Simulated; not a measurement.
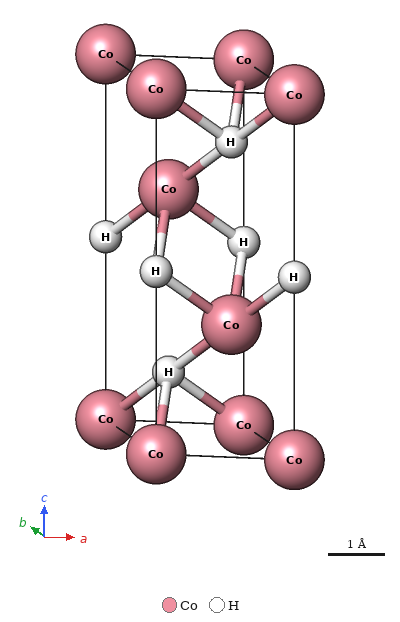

The input geometry (ball-and-stick view of the cell 3 times as large as that of the calculation, set on its symmetry axes, seen slightly off an axis).

Single-point calculation of CoH

The run: single-point calculation of CoH (R-3m, 2 atoms in the cell). Method and program: DFT, PBE, PAW with the program's default frozen-core files, fully relativistic files with spin-orbit coupling.

The structure derives from a Materials Project entry. It belongs to a series of runs on one base structure; here: stretched by +7 % along [0.577, 0.577, 0.577] at fixed volume; spin-orbit coupling, moments along 100, PAW files.

### The input
```yaml
crystal:
  lattice:
    - [0.1268737981, 1.9085321312, 1.9085321312]
    - [1.9085321312, 0.1268737981, 1.9085321312]
    - [1.9085321312, 1.9085321312, 0.1268737981]
  atoms:
    - { symbol: Co, position: [0.0, 0.0, 0.0], spin: 1.1, spin_axis: [0.70710678, 0.0, -0.70710678] }
    - { symbol: H, position: [0.5, 0.5, 0.5] }
magnetization:
  noncollinear: true
  spin_orbit: true
kpoints:
  mp_grid: { grid: [14, 14, 14] }
scf:
  occupations: { method: fermi_dirac, width: 0.025 }
  convergence: { dr2_threshold: 1.0e-09 }
  max_iter: 120
  lower_state_search: "off"
hamiltonian:
  xc: pbe
  pseudopotentials: { kind: paw_fr }
output:
  eigenvalues: false
  hubbard: { sites: [{ species: Co, l: d }] }
```

Run on 2 threads of Arm Neoverse N1, 24 GiB of memory available, shared host.

Command:
```bash
dft run input.yaml --threads 2 --pin off --max-ram 4096MiB --backend cpu --events-out ev --progress --plain --runs-dir out
```

### Log
```
settings of this run that can trade accuracy for cost: output.eigenvalues: false. Do not mix this run's numbers with those of runs without the same settings; the input reference describes each key
Engine: dft, aarch64-unknown-linux-gnu
Pseudopotentials: kind: paw_fr
Pseudopotential: Co, paw_fr, valence charge 17, recommended cutoff 420 eV (normal), Co.paw#standard-fr
Pseudopotential: H, paw_fr, valence charge 1, recommended cutoff 420 eV (normal), H.paw#standard-fr
Functional definition: PBE
  parameter kappa = 0.804
  parameter beta = 0.06672455060314922
  exchange = pbe_x(kappa = kappa, mu = beta*pi^2/3)
  correlation = pbe_c(beta = beta)
Crystal: 2 atoms, lattice volume = 12.519 Å³
Basis set: ecut = 420 eV, 247 PW (Γ)
Bands: 26, of which v1, the nominal top of the filled ones, is band 18 counted from 1 (17 counted from 0)
Symmetry: 4 space group operations
Magnetic group: BNS 12.58 (UNI 65), of the structure as read, at distance tolerance 2.3e-5 Å
k-points: 744 of 2744
Projection manifold: j_resolved (fully-relativistic pseudo-atomic orbitals)
Non-local potential: Co, projectors of the file, l = 0: 3, l = 1: 4, l = 2: 6, l = 3: 2
Non-local potential: H, projectors of the file, l = 0: 2, l = 1: 2
PAW form: soft (Blöchl's): semilocal exchange-correlation on the pseudo side does not see the compensation charge
PAW one-centre angular grid: Co, 590 points (default); XC on 64 Gauss nodes
PAW one-centre angular grid: H, 110 points (default); XC on 64 Gauss nodes
Initial density: superposition of atomic densities (chi_scale 0.1, normalization cell)
Starting moments: Σ|m| = 1.1 μB on 1 of 2 sites
Initial wavefunctions: pseudopotential atomic-orbital guess
Functional: x = pbe(κ = 0.804, μ = 0.2195149727645171), c = pbe(β = 0.06672455060314922)
iter 1 solved again at ethr=3.74e-4 eV; its pass at ethr=3.10e-3 eV (dr2=6.73e-2 eV) is discarded
SCF iter   1: F=—  HF=-5142.127145 eV  |F-HF|=—  |Δ(HF+E_count)|=         —  Δρ=3.66e-2  dr2=6.94e-2  dr2_m=7.67e-2  ethr=3.74e-4  |M|=1.06e0 ∫|m|=1.10e0 μB  |m|>n=0.0e0 m-floor=0.0e0 τ_xc=1.3e-15 mc-row=0.0e0  β_m=1.00  ⟨swp⟩=1.6  Hψ=121040  notcnv=0
preconditioner: auto → none  [metal: Δε(μ)=0.003 eV  Ē_g=11.442 eV  σ=0.025 eV  W_gap=0.03  n_scr=2 (ndim 8)  ℏωp=33.2 eV  f_vac=0.000  D(μ)=1.37/eV (n_scr^D=14)  sad-step TF]
SCF iter   2: F=—  HF=-5142.113547 eV  |F-HF|=—  |Δ(HF+E_count)|=   1.36e-2  Δρ=2.27e-2  dr2=4.15e-2  dr2_m=6.16e-3  ethr=3.74e-4  |M|=1.07e0 ∫|m|=1.16e0 μB  |m|>n=0.0e0 m-floor=0.0e0 τ_xc=4.8e-5 mc-row=0.0e0  β_m=1.00  ⟨swp⟩=2.4  Hψ=28847  notcnv=0  defer=14
SCF iter   3: F=—  HF=-5142.108196 eV  |F-HF|=—  |Δ(HF+E_count)|=   5.35e-3  Δρ=8.73e-3  dr2=4.26e-3  dr2_m=5.28e-4  ethr=2.31e-4  |M|=1.07e0 ∫|m|=1.17e0 μB  |m|>n=0.0e0 m-floor=0.0e0 τ_xc=9.8e-5 mc-row=0.0e0  β_m=1.00  ⟨swp⟩=2.1  Hψ=34916  notcnv=0  defer=911
SCF iter   4: F=—  HF=-5142.120692 eV  |F-HF|=—  |Δ(HF+E_count)|=   1.25e-2  Δρ=3.59e-3  dr2=6.24e-4  dr2_m=7.42e-4  ethr=2.37e-5  |M|=1.08e0 ∫|m|=1.19e0 μB  |m|>n=0.0e0 m-floor=0.0e0 τ_xc=1.4e-4 mc-row=0.0e0  β_m=1.00  ⟨swp⟩=2.0  Hψ=36509  notcnv=0  defer=999
SCF iter   5: F=—  HF=-5142.127981 eV  |F-HF|=—  |Δ(HF+E_count)|=   7.29e-3  Δρ=2.34e-3  dr2=2.42e-4  dr2_m=3.16e-4  ethr=3.47e-6  |M|=1.09e0 ∫|m|=1.20e0 μB  |m|>n=0.0e0 m-floor=0.0e0 τ_xc=1.8e-4 mc-row=0.0e0  β_m=1.00  ⟨swp⟩=2.0  Hψ=35845  notcnv=0  defer=999
SCF iter   6: F=—  HF=-5142.132635 eV  |F-HF|=—  |Δ(HF+E_count)|=   4.65e-3  Δρ=2.04e-3  dr2=2.36e-5  dr2_m=2.39e-4  ethr=1.35e-6  |M|=1.10e0 ∫|m|=1.21e0 μB  |m|>n=0.0e0 m-floor=0.0e0 τ_xc=2.1e-4 mc-row=0.0e0  β_m=1.00  ⟨swp⟩=2.0  Hψ=32513  notcnv=0  defer=999
SCF iter   7: F=—  HF=-5142.135459 eV  |F-HF|=—  |Δ(HF+E_count)|=   2.82e-3  Δρ=1.72e-3  dr2=1.47e-5  dr2_m=1.71e-4  ethr=1.31e-7  |M|=1.11e0 ∫|m|=1.22e0 μB  |m|>n=0.0e0 m-floor=0.0e0 τ_xc=2.4e-4 mc-row=0.0e0  β_m=1.00  ⟨swp⟩=2.0  Hψ=31812  notcnv=0  defer=999
SCF iter   8: F=—  HF=-5142.137206 eV  |F-HF|=—  |Δ(HF+E_count)|=   1.75e-3  Δρ=1.43e-3  dr2=2.09e-5  dr2_m=1.17e-4  ethr=8.19e-8  |M|=1.11e0 ∫|m|=1.23e0 μB  |m|>n=0.0e0 m-floor=0.0e0 τ_xc=2.7e-4 mc-row=0.0e0  β_m=0.30  ⟨swp⟩=2.0  Hψ=31882  notcnv=0  defer=999
Mixer restart at iter 8: flushing history
spin-set hold released at iteration 8 (site moments contracting): the magnetisation degrees of freedom join the quasi-Newton model from the next iteration; the mixer history was flushed
SCF iter   9: F=—  HF=-5142.138524 eV  |F-HF|=—  |Δ(HF+E_count)|=   1.32e-3  Δρ=2.04e-3  dr2=8.43e-6  dr2_m=2.40e-4  ethr=8.19e-8  |M|=1.11e0 ∫|m|=1.24e0 μB  |m|>n=0.0e0 m-floor=0.0e0 τ_xc=2.9e-4 mc-row=0.0e0  β_m=0.51  ⟨swp⟩=2.0  Hψ=31678  notcnv=0  defer=999
SCF iter  10: F=—  HF=-5142.140176 eV  |F-HF|=—  |Δ(HF+E_count)|=   1.65e-3  Δρ=2.21e-3  dr2=1.67e-4  dr2_m=2.81e-4  ethr=4.69e-8  |M|=1.13e0 ∫|m|=1.25e0 μB  |m|>n=0.0e0 m-floor=0.0e0 τ_xc=3.5e-4 mc-row=0.0e0  β_m=0.78  ⟨swp⟩=3.0  Hψ=43366  notcnv=0  defer=1012
SCF iter  11: F=—  HF=-5142.140561 eV  |F-HF|=—  |Δ(HF+E_count)|=   3.86e-4  Δρ=4.81e-3  dr2=1.60e-3  dr2_m=2.76e-5  ethr=4.69e-8  |M|=1.13e0 ∫|m|=1.26e0 μB  |m|>n=0.0e0 m-floor=0.0e0 τ_xc=3.9e-4 mc-row=0.0e0  β_m=0.58  ⟨swp⟩=3.0  Hψ=44334  notcnv=0  defer=1261  recentre
SCF iter  12: F=—  HF=-5142.140227 eV  |F-HF|=—  |Δ(HF+E_count)|=   3.34e-4  Δρ=9.20e-5  dr2=1.89e-7  dr2_m=4.87e-7  ethr=4.69e-8  |M|=1.14e0 ∫|m|=1.26e0 μB  |m|>n=0.0e0 m-floor=0.0e0 τ_xc=4.0e-4 mc-row=0.0e0  β_m=0.79  ⟨swp⟩=3.0  Hψ=42837  notcnv=0  defer=1351
SCF iter  13: F=—  HF=-5142.140227 eV  |F-HF|=—  |Δ(HF+E_count)|=   4.07e-7  Δρ=3.53e-5  dr2=2.79e-8  dr2_m=6.28e-8  ethr=1.05e-9  |M|=1.14e0 ∫|m|=1.26e0 μB  |m|>n=0.0e0 m-floor=0.0e0 τ_xc=4.0e-4 mc-row=0.0e0  β_m=0.90  ⟨swp⟩=2.3  Hψ=32212  notcnv=0  defer=1350
SCF iter  14: F=—  HF=-5142.140227 eV  |F-HF|=—  |Δ(HF+E_count)|=   1.39e-7  Δρ=7.14e-6  dr2=1.52e-9  dr2_m=2.94e-9  ethr=1.55e-10  |M|=1.14e0 ∫|m|=1.26e0 μB  |m|>n=0.0e0 m-floor=0.0e0 τ_xc=3.9e-4 mc-row=0.0e0  β_m=0.95  ⟨swp⟩=2.0  Hψ=31223  notcnv=0  defer=1350
SCF iter  15: F=-5142.140227 eV  HF=-5142.140227 eV  |F-HF|=8.00e-11  |Δ(HF+E_count)|=   4.67e-9  Δρ=1.43e-6  dr2=1.14e-10  dr2_m=2.55e-11  ethr=5.56e-12  |M|=1.14e0 ∫|m|=1.26e0 μB  |m|>n=0.0e0 m-floor=0.0e0 τ_xc=3.9e-4 mc-row=0.0e0  ⟨swp⟩=2.9  Hψ=37736  notcnv=0
SCF 1 converged in 15 iterations: F = -5142.140227 eV  dr2 = 1.14e-10
  greatest PAW one-centre occupation: 1.000 electrons in one spin orbital (limit 2), on the Co atom at site 0 (counted from 0), in its partial waves of l = 1
```

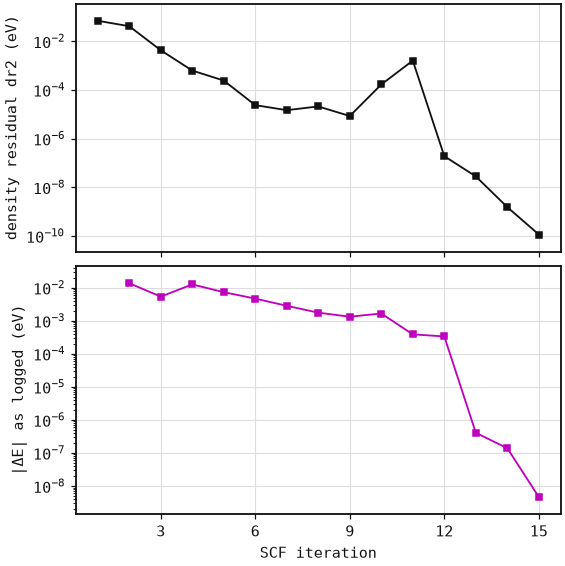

Convergence of the self-consistent field: density residual dr2 and size of the energy change against the SCF iteration. The residual falls unevenly and jumps up by a factor of two or more 2 times on the way down.

```
SCF converged after 15 iterations
Magnetization: |M| = 1.1351 μB,  M = (+0.8026, -0.0000, -0.8026) μB
Absolute magnetization: 1.2641 μB (∫|m|, with the PAW one-centre terms)
  site 0: m = (+0.7981, -0.0000, -0.7981) μB, |m| = 1.1287 μB  (R = 0.76 Å)
  site 1: m = (-0.0149, +0.0000, +0.0149) μB, |m| = 0.0211 μB  (R = 0.76 Å)
Free energy (F): -5142.140227 eV
Harris-Foulkes:  -5142.140227 eV  (|F-HF|=8.00e-11)
Internal energy: -5142.137555 eV  (E = F + TS)
E sigma→0 (E₀):  -5142.138891 eV
Entropy (-TS):   -0.002672 eV (-1.336 meV/atom)
Fermi energy:    17.782064 eV
--- Per-component energies (eV) ---
  E_band       = -253.325188
  E_kinetic    = 468.278188
  E_local      = -2964.271588  (includes V_loc(G=0)·N_el)
  E_nonlocal   = 459.876832
  E_hartree    = 1246.638804
  E_xc         = -168.347956
  E_vxc        = -217.392612  (∫ρ·V_xc dr)
  E_paw        = -1518.155152  (= ΣΔE_a)
  E_vpaw       = -493.092954  (= ΣTr[D̂ρ^β])
  E_aug_tail   = -0.001304  (compensation charges beyond the density's cutoff)
  E_ewald      = -2666.155379
  E_smearing   = -0.002672  (= −TS)
  E_closure    = 0.000000  (closes the sum)
  Σ components = -5142.140227   (vs F -5142.140227, Δ=0.00e0)
--- Occupation matrices: 1 shell (Löwdin-built; ε = 2.00e-2, provisional) ---
  Co0 d_3D: site group D3d (-3m)
  Co0 d_3D spinor Tr n = 7.9843  λ = 0.642 0.648 0.652 0.724 0.725 0.883 0.884 0.934 0.946 0.946  [3× xz 0.33 (T2g 0.99) E1/2g(0.67) | 2× z2 0.49 (Eg 0.98) E3/2g(0.50) | 2× z2 0.49 (Eg 0.98) E1/2g(0.50) | 3× xz 0.33 (T2g 0.99) E1/2g(0.66)]
  Tr n, λ and their labels are of the run-group-symmetrised matrices; stabiliser: 4 of 24 elements of G0×{1,Θ} (closed), max defect 4.2e-15 at τ = 4.2e-3
settings of this run that can trade accuracy for cost: output.eigenvalues: false. Do not mix this run's numbers with those of runs without the same settings; the input reference describes each key
```

### File occupations.tsv
```
# site	symbol	l	channel	k	occupation	cluster	real_ylm_label	real_ylm_weight	cubic_label	cubic_weight	pseudocubic_irrep	site_irrep	w_site_irrep	cell_site_irrep	w_cell_site_irrep
# site_irrep/w_site_irrep = the cluster's dominant irrep under the shell's site group (Mulliken, in the setting of the per-shell frame z, x; double-valued rows on a spinor block under rep=spin_orbital) and its weight, the cluster's purity; - without a site group
# cell_site_irrep/w_cell_site_irrep = the same under the site's group on the run's cell, the crystal's operations that keep its lattice, with its own per-shell comment where it differs; - as there, and where that group is no smaller or either group is refused
# per-shell comment: orbit = the lowest-index site symmetry-equivalent to the shell's (equal orbit: frames transported one onto the other, site_irrep comparable row by row); site group = Schoenflies (Hermann-Mauguin) with its order |G| and the Cartesian reference frame z, x its Mulliken setting refers to; rep = the representation it acts by
# run-wide comments: labels = the matrices that occupation, Tr n and the labels are of; stabiliser = how many of the operations of the cell's group, counted once without and once with time reversal, leave the matrices, ahead of any post-hoc average, as they are within tolerance, on spinors without spin-orbit coupling up to a turn of all spins (closed: these form a group); max_defect = the most by which one of these changes a shell's matrix (Frobenius norm, both spins together: an unpolarised matrix counts once for each spin)
# basis = Löwdin-built
# labels = run-group-symmetrised matrices
# epsilon = 2.000000e-2 provisional = true under_converged = false
# stabiliser = 4/24 closed max_defect = 4.153973e-15 tolerance = 4.242641e-3
# site 0 Co l=2_3D: orbit=0, site group D3d (-3m), |G|=12, z=[0.577350, 0.577350, 0.577350], x=[-0.707107, 0.707107, 0.000000], rep=spin_orbital
0	Co	2_3D	spinor	0	0.641637	0	xz	0.3322	xz	0.3322	T2g	E1/2g	0.6697	-	-
0	Co	2_3D	spinor	1	0.647746	0	xz	0.3322	xz	0.3322	T2g	E1/2g	0.6697	-	-
0	Co	2_3D	spinor	2	0.652371	0	xz	0.3322	xz	0.3322	T2g	E1/2g	0.6697	-	-
0	Co	2_3D	spinor	3	0.723602	1	z2	0.4931	z2	0.4931	Eg	E3/2g	0.5026	-	-
0	Co	2_3D	spinor	4	0.724665	1	z2	0.4931	z2	0.4931	Eg	E3/2g	0.5026	-	-
0	Co	2_3D	spinor	5	0.883408	2	z2	0.4897	z2	0.4897	Eg	E1/2g	0.5008	-	-
0	Co	2_3D	spinor	6	0.883731	2	z2	0.4897	z2	0.4897	Eg	E1/2g	0.5008	-	-
0	Co	2_3D	spinor	7	0.934423	3	xz	0.3295	xz	0.3295	T2g	E1/2g	0.6648	-	-
0	Co	2_3D	spinor	8	0.946299	3	xz	0.3295	xz	0.3295	T2g	E1/2g	0.6648	-	-
0	Co	2_3D	spinor	9	0.946458	3	xz	0.3295	xz	0.3295	T2g	E1/2g	0.6648	-	-
# Tr n = 7.984340
```

### Summary

| quantity | value |
| --- | --- |
| outcome | converged |
| space group (tolerance 0.01 Å) | R-3m (166) |
| electrons treated | 18 |
| free energy | −5142.1402 eV |
| Fermi energy | 17.782 eV |
| net moment of the cell | 1.14 μB |
| integrated absolute moment | 1.26 μB |
| wall time | 97 s (CPU time 3.2 min) |
| peak memory | 0.72 GiB |
